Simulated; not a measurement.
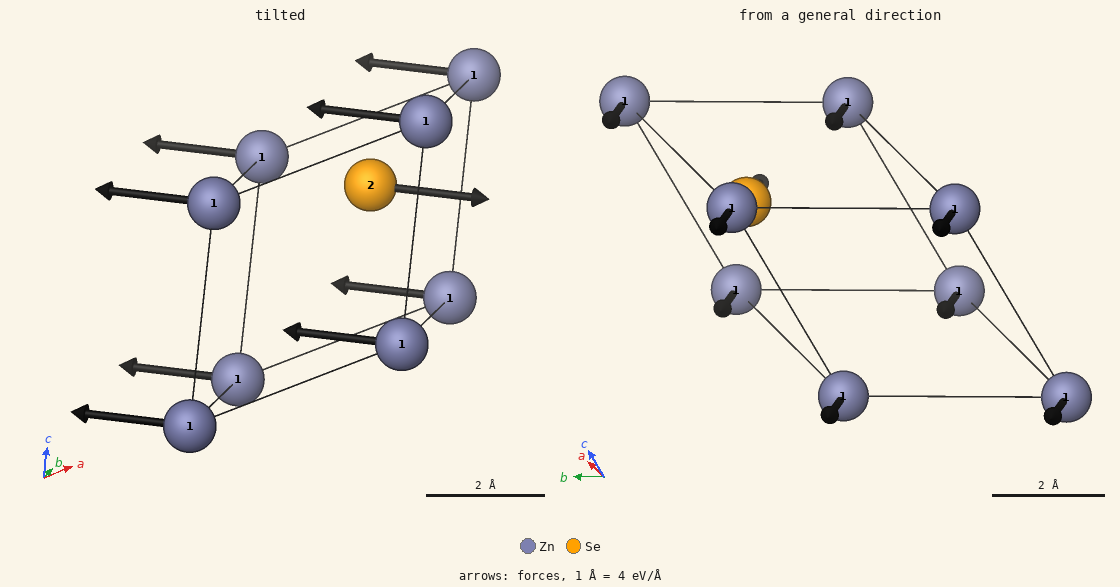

We look at a spheres-only model of the crystal slightly off an axis and from a general direction. Thin lines show the simulation cell, with boundary atoms drawn in all their periodic places. The arrows are the computed forces on the atoms.

System: ZnSe. The calculation used an electronic-structure code, DFT PBE, scalar-relativistic, plane waves, PAW, with a kinetic-energy cutoff of 420 eV, an 8×8×8 sampling of the Brillouin zone, Gaussian smearing of 0.05 eV, no spin polarisation.

Is the structure at rest?

Answer. No. The atoms still feel forces of up to about 6.9 eV/Å, far above a usual threshold of 0.01 to 0.03 eV/Å.

Name the atom under the greatest force.

Answer. Zn1 and Se2, about 6.9 eV/Å.

It goes back to a structure as deposited in the Crystallography Open Database. The cell was then strained or its atoms displaced on purpose. An electronic-structure calculation with the program was run on it.

Run time: the PBE single point behind this (2 atoms in its input) took 10 s of wall time on one thread of Intel Xeon Platinum 8488C (Sapphire Rapids), with a peak memory of 0.55 GiB. The host was shared with other jobs. The program was a development build.
